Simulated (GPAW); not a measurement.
# The Rh L₃ absorption edge of TiRh with and without a core hole

TiRh in the tetragonal space group P4/mmm; a = 2.988 Å and c = 3.350 Å. Nearest to the absorbing atom are eight Ti at 2.70 Å and six Rh at 2.99 to 3.35 Å. The Rh L₃ edge was computed with LDA in GPAW, from dipole transitions into the empty bands. Each line is drawn as a Gaussian of 2.13 eV full width that widens to 3.5 eV at 25 eV.

Both curves are for the same site and scaled to the same mean over the first 20 eV, so a change of the whole doesn't show. Each counts energy from its own Fermi level.

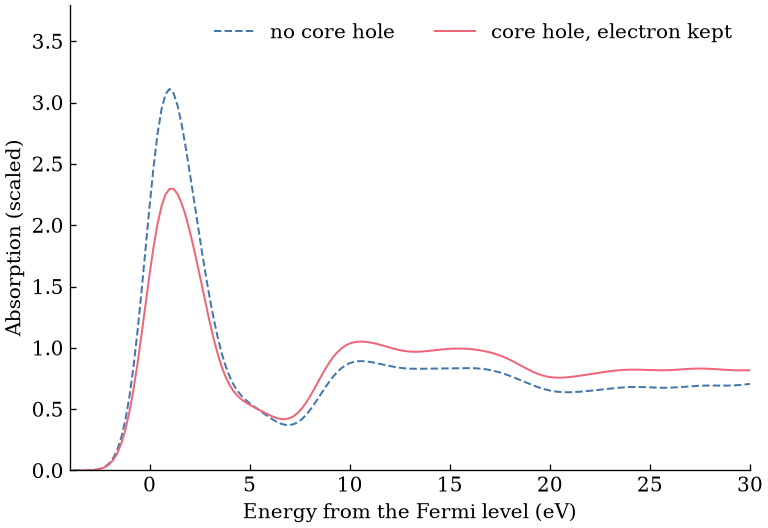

With the hole, the first 6 eV of the scaled curve hold 19 % less weight than without it. Point by point the curves differ by up to 26 % of the greatest height. In a metal the hole can pull levels below the Fermi level, where they fill and no longer absorb. Maxima lie at 1.0 and 10.6 eV without the hole and at 1.1 and 10.6 eV with it. A strong maximum stays near 1.1 eV and shrinks to 74 % of its height. The L₂ edge, which follows at higher energy, isn't included. The holes repeat every 6.7 Å, close enough that they may still act on each other.

Wall times of the underlying runs (GPAW, LDA, TiRh, cutoff 430 eV), all on 4 MPI ranks of Arm Neoverse V2, shared host:

| run | atoms | k-mesh | spectrum's k-mesh | empty bands | core hole | wall time |
| --- | --- | --- | --- | --- | --- | --- |
| SCF | 2 | 8×8×7 | – | – | – | 8.7 s |
| core-level spectrum | 2 | 11×11×10 | 9×9×8 | 31 | – | 22 s |
| core-level spectrum | 16 | 5×5×5 | 5×5×5 | 225 | XCH | 9.1 min |
